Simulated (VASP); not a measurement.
# Ho: phonons from a supercell, part 4 of 4

Wanted: whether Ho is dynamically stable, and its vibrational spectrum. The start is a cell from a database of measured crystal structures.

VASP 6.6.1; LDA, 4f electrons in the core; plane waves and PAW (Ho_3).

Still holding for the runs below: The data set Ho_3 holds the 4f electrons frozen in the core, so no f bands or f moments appear.

So far. Step 3 (Relax the host again, on a new basis): The start already met the threshold, so nothing moved. Step 4 (Tight relaxation): The run ended after 4 ionic steps, 0.000 eV below its first step, once forces and stress met EDIFFG = -0.002.

## (5) Force constants in the supercell (continued)

Parts of OUTCAR (step 5):

```text
   k-points           NKPTS =      8   k-points in BZ     NKDIM =      8   number of bands    NBANDS=    188

   ENCUT  =  350.0 eV  25.72 Ry    5.07 a.u.  15.85 15.85 16.50*2*pi/ulx,y,z

   NELECT =     324.0000    total number of electrons

 E-fermi :   3.2420

 k-point     1 :       0.0000    0.0000    0.0000
  band No.  band energies     occupation
    ...
    160       3.3038      0.50336
    161       3.3038      0.50335
    162       3.3041      0.50132
    163       3.3041      0.50131
    164       3.3042      0.50066
    165       3.3043      0.50000
    166       3.3044      0.49910
    167       3.3044      0.49910
    168       3.3046      0.49731
    169       3.3046      0.49730
    ...

 POSITION                                       TOTAL-FORCE (eV/Angst)
 -----------------------------------------------------------------------------------
      1.73160      0.99974      4.04108         0.000000      0.000000      0.060945
      1.73160      0.99974      9.46418         0.000000      0.000000      0.001026
      0.00000      3.99897      4.05608         0.000065     -0.000246      0.001417
      0.00000      3.99897      9.46418         0.000010     -0.000212     -0.000226
     -1.73160      6.99819      4.05608        -0.000180      0.000179      0.001417
     -1.73160      6.99819      9.46418        -0.000179      0.000114     -0.000226
      5.19481      0.99974      4.05608        -0.000245      0.000066      0.001417
      5.19481      0.99974      9.46418        -0.000188      0.000097     -0.000226
      3.46321      3.99897      4.05608        -0.000065     -0.000246      0.001417
      3.46321      3.99897      9.46418        -0.000010     -0.000212     -0.000226
      1.73160      6.99819      4.05608         0.000000      0.000000     -0.001522
      1.73160      6.99819      9.46418         0.000000      0.000000     -0.002924
      8.65802      0.99974      4.05608         0.000245      0.000066      0.001417
      8.65802      0.99974      9.46418         0.000188      0.000097     -0.000226
      6.92641      3.99897      4.05608         0.000000      0.000000     -0.001569
      6.92641      3.99897      9.46418         0.000000      0.000000     -0.002984
      5.19481      6.99819      4.05608         0.000180      0.000179      0.001417
      5.19481      6.99819      9.46418         0.000179      0.000114     -0.000226
      0.00000      1.99948      1.35203        -0.007686      0.004438     -0.011629
      0.00000      1.99948      6.76013         0.007865     -0.004541     -0.011231
     -1.73160      4.99871      1.35203         0.000740      0.000427     -0.000490
     -1.73160      4.99871      6.76013        -0.000487     -0.000281     -0.000520
     -3.46321      7.99793      1.35203        -0.000000     -0.008875     -0.011629
     -3.46321      7.99793      6.76013         0.000000      0.009082     -0.011231
[...]
-----------------------------------------------------------------------------------
    total drift:                               -0.000002     -0.000001      0.000411

  FREE ENERGIE OF THE ION-ELECTRON SYSTEM (eV)
  ---------------------------------------------------
  free  energy   TOTEN  =      -186.2718242730 eV

  energy  without entropy=     -186.2064584561  energy(sigma->0) =     -186.25003567

 Eigenvectors and eigenvalues of the dynamical matrix
 ----------------------------------------------------

   1 f  =    3.273748 THz    20.569563 2PiTHz  109.200468 cm-1    13.539126 meV
             X         Y         Z           dx          dy          dz
      1.731604  0.999742  4.056079    -0.000000    0.000000   -0.166667
      1.731604  0.999742  9.464185    -0.000000    0.000000   -0.166667
      0.000000  3.998967  4.056079     0.000000    0.000000   -0.166667
      0.000000  3.998967  9.464185     0.000000    0.000000   -0.166667
     -1.731604  6.998192  4.056079     0.000000   -0.000000   -0.166667
[...]
X         Y         Z           dx          dy          dz
      1.731604  0.999742  4.056079    -0.058939    0.155897    0.000000
      1.731604  0.999742  9.464185    -0.058939    0.155897    0.000000
      0.000000  3.998967  4.056079     0.164481   -0.026906    0.000000
      0.000000  3.998967  9.464185     0.164481   -0.026906    0.000000
     -1.731604  6.998192  4.056079    -0.105541   -0.128992    0.000000
     -1.731604  6.998192  9.464185    -0.105541   -0.128992    0.000000
      5.194811  0.999742  4.056079     0.164481   -0.026906   -0.000000
      5.194811  0.999742  9.464185     0.164481   -0.026906   -0.000000
      3.463207  3.998967  4.056079    -0.105541   -0.128992   -0.000000
      3.463207  3.998967  9.464185    -0.105541   -0.128992   -0.000000
      1.731604  6.998192  4.056079    -0.058939    0.155897   -0.000000
      1.731604  6.998192  9.464185    -0.058939    0.155897   -0.000000
      8.658018  0.999742  4.056079    -0.105541   -0.128992   -0.000000
      8.658018  0.999742  9.464185    -0.105541   -0.128992   -0.000000
      6.926414  3.998967  4.056079    -0.058939    0.155897    0.000000
      6.926414  3.998967  9.464185    -0.058939    0.155897    0.000000
      5.194811  6.998192  4.056079     0.164481   -0.026906    0.000000
      5.194811  6.998192  9.464185     0.164481   -0.026906    0.000000
      0.000000  1.999484  1.352026     0.164481    0.026906   -0.000000
      0.000000  1.999484  6.760132     0.164481    0.026906   -0.000000
     -1.731604  4.998709  1.352026    -0.105541    0.128992   -0.000000
     -1.731604  4.998709  6.760132    -0.105541    0.128992   -0.000000
     -3.463207  7.997934  1.352026    -0.058939   -0.155897   -0.000000
     -3.463207  7.997934  6.760132    -0.058939   -0.155897   -0.000000
[...]
3.463207  7.997934  1.352026    -0.105541    0.128992    0.000000
      3.463207  7.997934  6.760132    -0.105541    0.128992    0.000000

   3 f  =    3.259896 THz    20.482531 2PiTHz  108.738429 cm-1    13.481841 meV
             X         Y         Z           dx          dy          dz
      1.731604  0.999742  4.056079     0.155897    0.058939    0.000000
      1.731604  0.999742  9.464185     0.155897    0.058939    0.000000
      0.000000  3.998967  4.056079    -0.026906   -0.164481   -0.000000
      0.000000  3.998967  9.464185    -0.026906   -0.164481   -0.000000
     -1.731604  6.998192  4.056079    -0.128992    0.105541   -0.000000
     -1.731604  6.998192  9.464185    -0.128992    0.105541   -0.000000
      5.194811  0.999742  4.056079    -0.026906   -0.164481   -0.000000
      5.194811  0.999742  9.464185    -0.026906   -0.164481   -0.000000
      3.463207  3.998967  4.056079    -0.128992    0.105541    0.000000
      3.463207  3.998967  9.464185    -0.128992    0.105541    0.000000
      1.731604  6.998192  4.056079     0.155897    0.058939   -0.000000
      1.731604  6.998192  9.464185     0.155897    0.058939   -0.000000
      8.658018  0.999742  4.056079    -0.128992    0.105541    0.000000
      8.658018  0.999742  9.464185    -0.128992    0.105541    0.000000
      6.926414  3.998967  4.056079     0.155897    0.058939   -0.000000
      6.926414  3.998967  9.464185     0.155897    0.058939   -0.000000
      5.194811  6.998192  4.056079    -0.026906   -0.164481    0.000000
      5.194811  6.998192  9.464185    -0.026906   -0.164481    0.000000
      0.000000  1.999484  1.352026    -0.026906    0.164481   -0.000000
      0.000000  1.999484  6.760132    -0.026906    0.164481   -0.000000
     -1.731604  4.998709  1.352026    -0.128992   -0.105541    0.000000
     -1.731604  4.998709  6.760132    -0.128992   -0.105541    0.000000
     -3.463207  7.997934  1.352026     0.155897   -0.058939   -0.000000
     -3.463207  7.997934  6.760132     0.155897   -0.058939   -0.000000
[...]
3.463207  7.997934  1.352026    -0.015068    0.000392    0.165984
      3.463207  7.997934  6.760132    -0.015068    0.000392    0.165984

 ELASTIC MODULI CONTR FROM IONIC RELAXATION (kBar)
 Direction    XX          YY          ZZ          XY          YZ          ZX
 --------------------------------------------------------------------------------
 XX           0.0000      0.0000      0.0000      0.0000      0.0000      0.0000
 YY           0.0000      0.0000      0.0000      0.0000      0.0000      0.0000
 ZZ           0.0000      0.0000      0.0000      0.0000      0.0000      0.0000
 XY           0.0000      0.0000      0.0000      0.0000      0.0000      0.0000
 YZ           0.0000      0.0000      0.0000      0.0000      0.0000      0.0000
 ZX           0.0000      0.0000      0.0000      0.0000      0.0000      0.0000
 --------------------------------------------------------------------------------

[... 2 parts as in an earlier step ...]

[... 12 further parts left out ...]
```

The last energy, forces, stress and levels in OUTCAR belong to the last displaced cell, not to the cell of POSCAR.

Numbers from this step:

* electrons: 324
* lowest frequency: -8.12e-7 cm⁻¹
* highest frequency: 114.6 cm⁻¹
* dynamically stable: yes
* zero point energy: 14.34 meV/atom
* heat capacity 300: 24.64 J/K/mol of atoms
* entropy 300: 51.17 J/K/mol of atoms

No long-range dipole term. The phonon branches at the labelled points (cm⁻¹):

```
    point  branch 1  branch 2  branch 3  branch 4  branch 5  branch 6
        Γ         0         0         0        61        61       109
        M        54        54        93        96       104       104
        K        74        74        77        77        92       109
        Γ         0         0         0        61        61       109
        A        46        46        46        46        89        89
        L        63        63        71        71       113       113
        H        35        35        99        99       105       105
        A        46        46        46        46        89        89
jump to L        63        63        71        71       113       113
        M        54        54        93        96       104       104
jump to K        74        74        77        77        92       109
        H        35        35        99        99       105       105
```

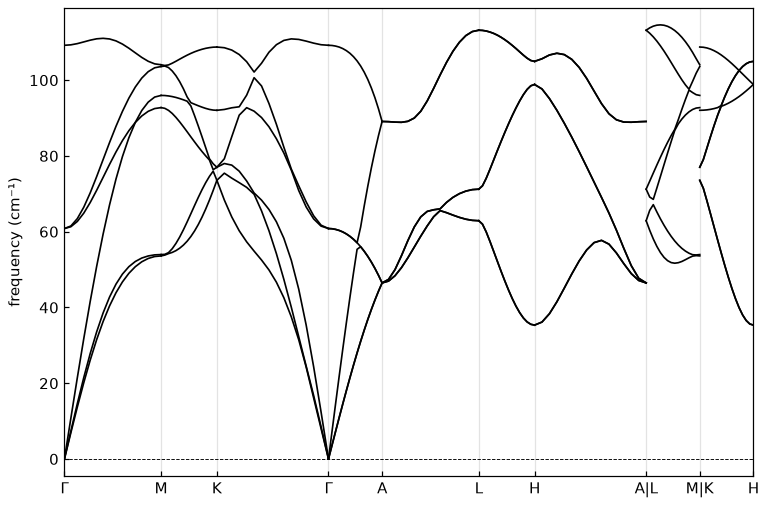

Phonon branches along the path.

The phonon density of states has structure finer than the step of the table below, so its rows give means over 10 cm⁻¹, whole bins alone (the curve runs from -22.1 to 141 cm⁻¹). Peaks (cm⁻¹: height): 50.0: 0.0845, 107.3: 0.122.

Phonon density of states against frequency; means over each step:

```
frequency (cm⁻¹)  phonon density of states (states/cm⁻¹/cell)
             -10                                            0
               0                                       4.9e-5
              10                                       7.0e-4
              20                                      0.00271
              30                                      0.00821
              40                                       0.0392
              50                                       0.0805
              60                                       0.0737
              70                                       0.0688
              80                                       0.0784
              90                                       0.0790
             100                                       0.0820
             110                                       0.0835
             120                                      0.00317
             130                                            0
```

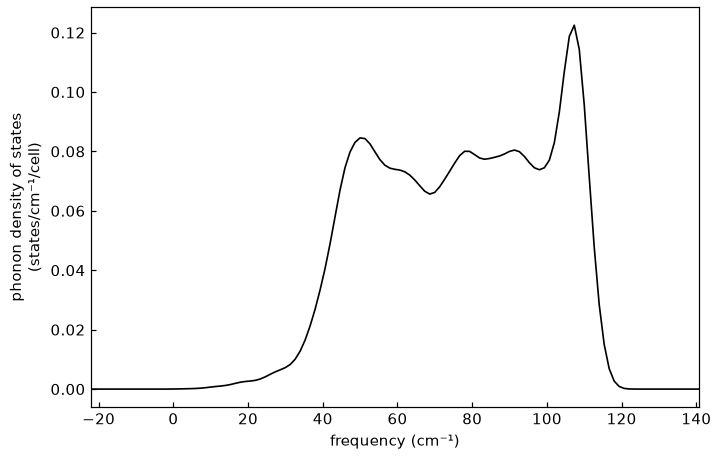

Phonon density of states, plotted against frequency.

The heat capacity at constant volume by temperature:

```
temperature (K)  heat capacity at constant volume (J/K/mol of atoms)
              0                                                    0
            100                                                 22.4
            200                                                 24.3
            300                                                 24.6
            400                                                 24.8
            500                                                 24.8
            600                                                 24.9
            700                                                 24.9
            800                                                 24.9
            900                                                 24.9
           1000                                                 24.9
```

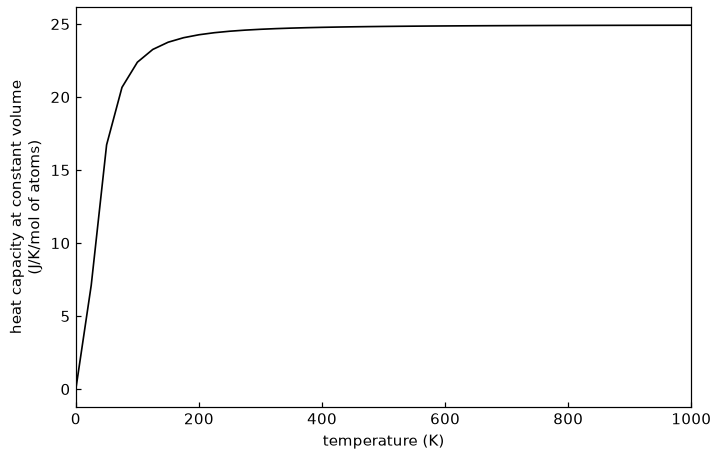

Heat capacity at constant volume against temperature.

The vibrational entropy by temperature:

```
temperature (K)  vibrational entropy (J/K/mol of atoms)
              0                                       0
             50                                    11.1
            125                                    30.0
            175                                    38.0
            225                                    44.1
            300                                    51.2
            350                                    55.0
            400                                    58.3
            475                                    62.5
            525                                    65.0
            600                                    68.3
            650                                    70.3
            700                                    72.2
            775                                    74.7
            825                                    76.3
            875                                    77.7
            950                                    79.8
           1000                                    81.1
```

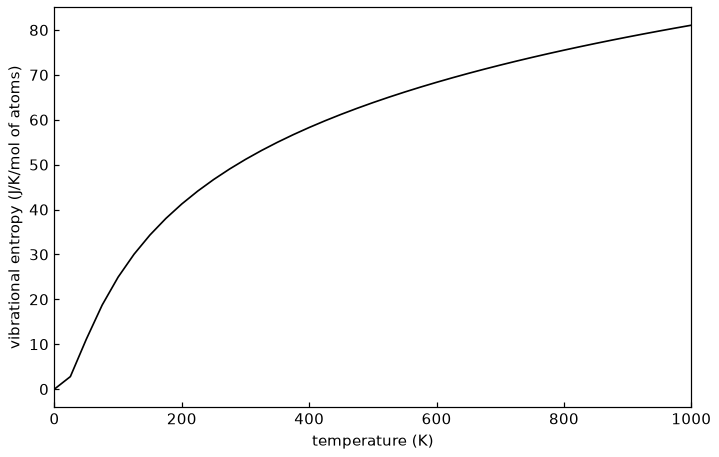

Vibrational entropy, plotted against temperature.

## (6) Results

| Quantity | Value |
| --- | --- |
| highest frequency | 115 cm⁻¹ |
| lowest frequency | -8.1e-7 cm⁻¹ |
| zero point energy | 14.3 meV/atom |
| heat capacity 300 | 24.6 J/K/mol of atoms |
| entropy 300 | 51.2 J/K/mol of atoms |

What this shows: The spectrum reaches 115 cm⁻¹, and its lowest point lies at 0 cm⁻¹. No mode is imaginary, so the structure is a local minimum as far as this supercell can tell. Frequencies between the wave vectors that fit the supercell are interpolated. The relaxed cell's volume lies -9.7 % from the database cell's, so the frequencies belong to that other cell.

Measured cost of this study's runs, whether or not they are used above (VASP, LDA, Ho, cutoff 350 eV), all on 4 MPI ranks of AMD EPYC 9R45 (Zen 5), shared host:

| run | atoms | k-mesh | runs | wall time |
| --- | --- | --- | --- | --- |
| cell relaxation | 2 | 11×11×6 | 3 | 5 to 15 s each |
| finite displacements | 36 | 4×4×3 | 1 | 67 min |

[Lines on the potential files, build, host, timing and source positions are cut from VASP's logs without a mark.]

[Logs are printed without paths, hosts, clocks, repeated set-up lines and the standing remarks that a program may print on its own settings, such as how far it seeks lower states.]

[Hosts, paths, dates, database ids (printed as entryN), source tags and the programs' standing remarks are cut or masked in the printed files.]

[Runs that stopped without an error message from VASP are left out.]
